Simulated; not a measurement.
# FH₅NPSi: inputs that go wrong

Aim: try 3 inputs for FH₅NPSi as typed, read how each ends, and find what has to change.

Method: the settings change from run to run; program: unnamed code, Gaussian basis.

## 1. The geometry

The geometry comes from an earlier relaxation with PBE0-D4 in a triple-zeta def2 set; it is a stationary point, not always the lowest conformer.

SMILES `F[SiH2]NP`, 9 atoms, charge 0, spin multiplicity 1.

Atoms are counted from 1 here; the program's logs count them from 0.

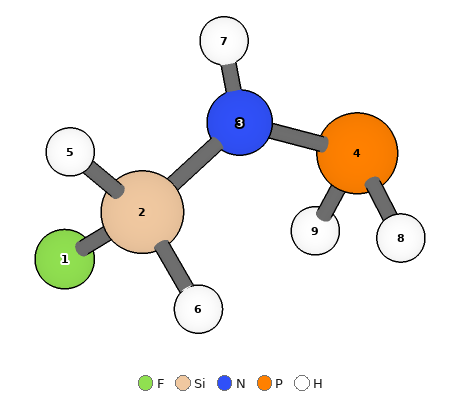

The geometry (fluorine green, silicon light orange, nitrogen blue, phosphorus orange, hydrogen white); atoms are numbered from 1 in the order of the file.

As a file:

```mol
FH5NPSi
  3D, bonds by distance, orders not assigned

  9  8  0  0  0  0  0  0  0  0999 V2000
   -1.1776    1.6052   -0.8445 F   0  0
    0.2737    0.9873   -0.5765 Si  0  0
    0.2344   -0.7123   -0.4158 N   0  0
   -0.3361   -1.6310    0.9172 P   0  0
    1.1149    1.3289   -1.7460 H   0  0
    0.7393    1.5801    0.6953 H   0  0
    0.4365   -1.2806   -1.2232 H   0  0
    0.3578   -0.9696    1.9678 H   0  0
   -1.5544   -0.9542    1.2087 H   0  0
  1  2  8  0
  2  3  8  0
  3  4  8  0
  2  5  8  0
  2  6  8  0
  3  7  8  0
  4  8  8  0
  4  9  8  0
M  END
```

## 2. Input 1

Input file in.yaml:

```yaml
crystal:
  periodic: [false, false, false]
  atoms:
    - {symbol: F, position_ang: [-1.157151, 1.617292, -0.874825]}
    - {symbol: Si, position_ang: [0.206179, 0.998299, -0.594939]}
    - {symbol: N, position_ang: [0.193746, -0.660903, -0.455890]}
    - {symbol: P, position_ang: [-0.348663, -1.645095, 0.936109]}
    - {symbol: H, position_ang: [1.066171, 1.319148, -1.737918]}
    - {symbol: H, position_ang: [0.746687, 1.561794, 0.691004]}
    - {symbol: H, position_ang: [0.436642, -1.250695, -1.184631]}
    - {symbol: H, position_ang: [0.324201, -0.964980, 1.986257]}
    - {symbol: H, position_ang: [-1.554724, -0.957093, 1.234764]}
basis:
  gaussian: {orbitals: def2-TZVPPP}
hamiltonian: {xc: {name: LC-wPBE}, pseudopotentials: {relativity: none}}
output: {forces: true}
```

The run is started by

```bash
> dft run in.yaml --threads 2 --pin off --events-out ev --progress --plain --max-ram 4352MiB
```

Log:

```text
Error: <dir> can't be read: No such file or directory (os error 2)
```

Run time: 0.05 s. Hardware: 2 threads of Arm Neoverse V1, shared host.

Diagnosis: Nothing was computed: the input was turned down at the start. The line that matters: «<dir> can't be read: No such file or directory (os error 2)» No basis of that name is known. What to do: name a listed orbital basis. Its coordinates are also moved off the relaxed structure.

## 3. Input 2

Input file in.yaml:

```yaml
crystal:
  periodic: [false, false, false]
  atoms:
    - {symbol: F, position_ang: [-1.177646, 1.605201, -0.844540]}
    - {symbol: Si, position_ang: [0.273733, 0.987265, -0.576473]}
    - {symbol: N, position_ang: [0.234385, -0.712271, -0.415831]}
    - {symbol: P, position_ang: [-0.336115, -1.631049, 0.917189]}
    - {symbol: H, position_ang: [1.114935, 1.328898, -1.746004]}
    - {symbol: H, position_ang: [0.739289, 1.580149, 0.695329]}
    - {symbol: H, position_ang: [0.436502, -1.280585, -1.223242]}
    - {symbol: H, position_ang: [0.357771, -0.969560, 1.967769]}
    - {symbol: H, position_ang: [-1.554355, -0.954249, 1.208703]}
basis:
  gaussian: {orbitals: pcseg-2, point_charges: [{charge: 2.00, position_ang: [5.083, -0.244, -0.569]}]}
magnetization: {spin_polarized: true, initial_magnetization: 6}
hamiltonian: {xc: {name: SVWN5}}
output: {forces: true}
```

The command is unchanged.

Log (excerpt; [...] marks lines left out):

```text
Functional definition: SVWN5
  name "SVWN5"
  cite "Dirac, Proc. Camb. Phil. Soc. 26, 376 (1930) doi:10.1017/S0305004100016108"
  cite "Slater, Phys. Rev. 81, 385 (1951) doi:10.1103/PhysRev.81.385"
  cite "Vosko, Wilk & Nusair, Can. J. Phys. 58, 1200 (1980) doi:10.1139/p80-159"
[...]
1089 factors; their error is unknown
[...]
mean field -21346.46198160 eV, -784.4680086722 hartree, gradient 1.1e-5 eV, S^2 12.003394; 8 other end points of the search recorded, 0 dependent functions left out
[...]
reference -21346.46202150 eV, -784.4680101385 hartree; 28, 22 occupied and 170, 176 virtual orbitals, 1089 factors
Total energy: -21346.46202150 eV, -784.4680101385 hartree
Atom 0 at    -1.177646     1.605201    -0.844540 Å, force    -0.570477     0.140945    -0.139340 eV/Å
Atom 1 at     0.273733     0.987265    -0.576473 Å, force     0.039541     0.281802     0.537921 eV/Å
Atom 2 at     0.234385    -0.712271    -0.415831 Å, force    -1.073325     0.711958     1.058084 eV/Å
Atom 3 at    -0.336115    -1.631049     0.917189 Å, force    -0.242313    -3.725459     0.050817 eV/Å
Atom 4 at     1.114935     1.328898    -1.746004 Å, force     1.437535     0.712232    -1.353285 eV/Å
Atom 5 at     0.739289     1.580149     0.695329 Å, force     0.401880     0.833743     0.732257 eV/Å
Atom 6 at     0.436502    -1.280585    -1.223242 Å, force     1.004502    -1.308048    -1.936802 eV/Å
Atom 7 at     0.357771    -0.969560     1.967769 Å, force     1.116582     1.058453     0.970427 eV/Å
Atom 8 at    -1.554355    -0.954249     1.208703 Å, force    -1.351208     1.083677     0.189987 eV/Å
Dipole moment:    -1.009786    -0.195574     0.574898 e Å
```

Wall time 12 s (2 threads of Arm Neoverse V1, shared host); peak memory 0.52 GiB.

What is wrong: The run converged, but a converged run isn't a right one. The spin is set far too high for this molecule. It asks for 6 unpaired electrons; the ground state has 0. Its energy belongs to an excited spin state, not the ground state. To mend it, set initial_magnetization back to that of the ground state, and remove the point charge.

## 4. Input 3

Input file in.yaml:

```yaml
crystal:
  periodic: [false, false, false]
  atoms:
    - {symbol: F, position_ang: [-1.189459, 1.533161, -0.785879]}
    - {symbol: Si, position_ang: [0.393226, 1.138184, -0.449497]}
    - {symbol: N, position_ang: [0.380968, -0.912530, -0.321626]}
    - {symbol: P, position_ang: [-0.251796, -1.575499, 0.826699]}
    - {symbol: H, position_ang: [1.094721, 1.210033, -1.614035]}
    - {symbol: Xx, position_ang: [0.941343, 1.622880, 0.710512]}
    - {symbol: H, position_ang: [0.433286, -1.319722, -1.115368]}
    - {symbol: H, position_ang: [0.304512, -0.984859, 1.992644]}
    - {symbol: H, position_ang: [-1.564189, -1.067908, 1.203141]}
basis:
  gaussian: {orbitals: aug-cc-pVDZ}
hamiltonian: {xc: {name: wB97M-V}}
scf: {lower_state_search: off}
output: {forces: true}
```

The command is unchanged.

Log:

```text
Error: YAML parse error: error: line 9 column 16: `Xx` is not an element symbol (H … Og, case-exact)
  --> <input>:9:16
   |
 7 |     - {symbol: P, position_ang: [-0.251796, -1.575499, 0.826699]}
 8 |     - {symbol: H, position_ang: [1.094721, 1.210033, -1.614035]}
 9 |     - {symbol: Xx, position_ang: [0.941343, 1.622880, 0.710512]}
   |                ^ `Xx` is not an element symbol (H … Og, case-exact)
10 |     - {symbol: H, position_ang: [0.433286, -1.319722, -1.115368]}
11 |     - {symbol: H, position_ang: [0.304512, -0.984859, 1.992644]}
   |
```

Run time: 0.05 s. Hardware: 2 threads of Arm Neoverse V1, shared host.

**Diagnosis.** Refused before any calculation. An element symbol is wrong. Its coordinates are also moved off the relaxed structure. Cure: correct the symbol.

## 5. How the tries ended

```tsv
input	level	ended	cause	time
1	LC-wPBE/def2-TZVPPP	refused	no basis of that name is known	0.05 s
2	SVWN5/pcseg-2	converged	the spin is set far too high for this molecule	12 s
3	wB97M-V/aug-cc-pVDZ	refused	an element symbol is wrong	0.05 s
```

**Reading.** 2 refused, 1 converged. A refusal costs next to no computing time. The dangerous case is the input that converges on a wrong geometry, charge, spin, basis or grid: often only a look at the input shows it.
